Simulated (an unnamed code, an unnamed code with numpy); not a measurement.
# AgI: Seebeck coefficient, 600 K against p-type doping, fitted and tested on a withheld row

System: AgI, 1 Ag and 1 I in the cell, space group I-4m2. Cell as run: a = 4.485, b = 4.485, c = 4.485 Å, angles 120.0, 120.0, 90.0°, 2 atoms. From the study “Band extrema and thermoelectric coefficients of AgI”.

Method: DFT LDA, scalar-relativistic, plane waves, norm-conserving pseudopotentials (unnamed code). Settings shared by all rows: cutoff 1170.09 eV. The valence top is 3-fold degenerate, so holes have several branches whose masses depend on direction. Spin–orbit coupling, left out here, would split a branch off, which lowers the hole density of states and the p-type Seebeck coefficient. Semilocal functionals usually give gaps that are too small, and light masses that are too light along with them. Spin–orbit coupling is left out, which can shift and split bands of the heavier elements.

Boltzmann transport in rigid bands with a constant relaxation time, without phonon drag. Mean of the diagonal.

Computed values, one withheld:

| p-type doping (cm⁻³) | Seebeck coefficient, 600 K (μV/K) |
| --- | --- |
| 1.000e17 | 863.9 |
| 1.000e18 | 666.4 |
| 3.000e18 | 571.8 |
| 1.000e19 | ? |
| 3.000e19 | 374.4 |
| 1.000e20 | 273.0 |
| 3.000e20 | 185.0 |
| 1.000e21 | 103.5 |

**Question.** What Seebeck coefficient, 600 K should the row at p-type doping = 1.000e19 cm⁻³ hold? Fit a suitable law to the other rows.

**Law.** For a non-degenerate semiconductor the Seebeck coefficient moves by (k/e) ln 10 = 198 μV/K for each decade of carriers, a straight line in log10 n. Only rows with |S| over 200 μV/K (a picked bound, near the onset of degeneracy) and past any maximum of |S| are used. In symbols, S = c0 + c1 log10 n, with Seebeck coefficient, 600 K in μV/K.

**Fit.** Least squares on 5 rows: the means are 18.5908 for log10 n and 549.9 for the value; the sums about the means are Sxx = 5.66383 and Sxy = -1116.57. So c1 = Sxy/Sxx = -197.14 and c0 = 549.9 − c1 × 18.5908 = 4214.89.

| p-type doping (cm⁻³) | log10 n | computed | fit | computed − fit |
| --- | --- | --- | --- | --- |
| 1.000e17 | 17 | 863.9 | 863.51 | 0.39 |
| 1.000e18 | 18 | 666.4 | 666.37 | 0.03 |
| 3.000e18 | 18.477 | 571.8 | 572.33 | -0.53 |
| 3.000e19 | 19.477 | 374.4 | 375.19 | -0.79 |
| 1.000e20 | 20 | 273.0 | 272.09 | 0.91 |

The slope is -197 μV/K a decade, 99 % of the non-degenerate 198.

**Prediction.** At p-type doping = 1.000e19 cm⁻³, log10 n = 19, so the law predicts 469.23 μV/K. The computed value is 468.3 μV/K, 0.93 below the prediction (0.2 % of it). The row lies between fitted rows, so this is an interpolation. The miss is 1.5 times the rms residual of the fit, 0.62.

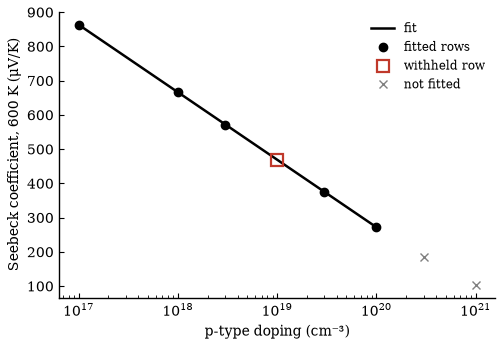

The rows, the fitted law and the withheld row.

Measured cost of this study's runs, whether or not they are used above (unnamed code, LDA, AgI, 2 atoms, cutoff 1170.1 eV), all on 4 threads of Intel Xeon at 2.50GHz (Skylake/Cascade Lake), shared host:

| run | k-mesh | dense mesh | runs | wall time |
| --- | --- | --- | --- | --- |
| SCF | 6×6×6 | – | 1 | 16 s |
| cell relaxation | 8×8×8 | – | 3 | 60 s to 4 min each |
| SCF, dense-mesh levels and bands, from a saved state | 8×8×8 | 16×16×16 | 1 | 2.2 min |
| SCF and states at listed k-points, from a saved state | 8×8×8 | – | 1 | 55 s |

Each time is that of one step. Some steps read the files of earlier runs, which need not all be listed here.

[Hosts, paths, dates, database ids (printed as entryN), source tags and the programs' standing remarks are cut or masked in the printed files.]
